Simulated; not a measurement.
# 1T-CdCl₂ monolayer: density of states by element and shell

1T-CdCl₂ monolayer, with a = 3.850 Å in the plane. A PBEsol calculation by the program (a plane-wave cutoff of 420 eV and 12 × 12 × 1 k-points). The curves are smoothed (Gaussian, σ = 0.1 eV). Zero is the top of the valence band. Much of the empty weight without a curve is what the projection leaves unassigned; the run counts them as Cd 5p, though other empty shells have a part in them.

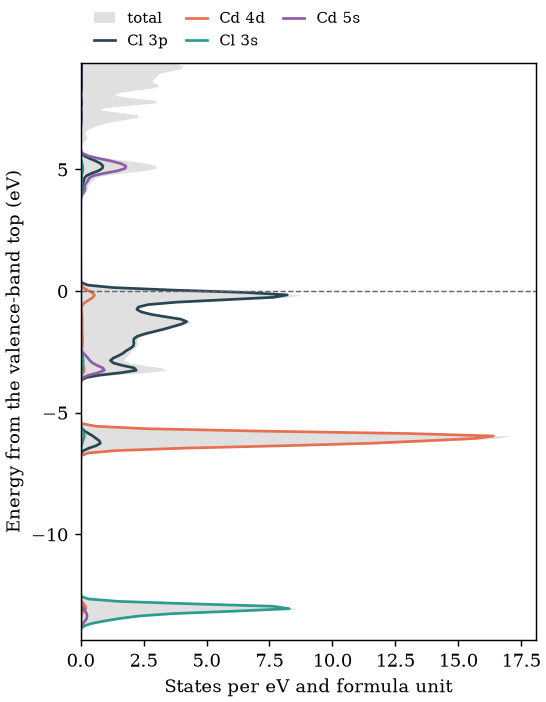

**How wide is the gap?** About 4.0 eV.

**Where in the plot is the highest peak of filled states, and what makes it?** Near −6.0 eV; nearly all Cd 4d (95 %).

**Which shell makes up most of the top of the valence band?** Nearly all Cl 3p (94 %), counted over the uppermost 1 eV.

**Which shell gives the states between −13.8 and −12.8 eV, and how many electrons per formula unit do they hold?** Nearly all Cl 3s (94 %); 4 electrons.

With PBEsol, a closed shell like Cd 4d comes out too close to the valence-band top. PBEsol as a rule gives too small a gap.

The run (SCF, states at listed k-points, fields at the nuclei and DOS, PBEsol, CdCl2, 3 atoms, k-mesh 12×12×1, cutoff 420 eV) took 4.9 s on 4 threads of Arm Neoverse V1, shared host.
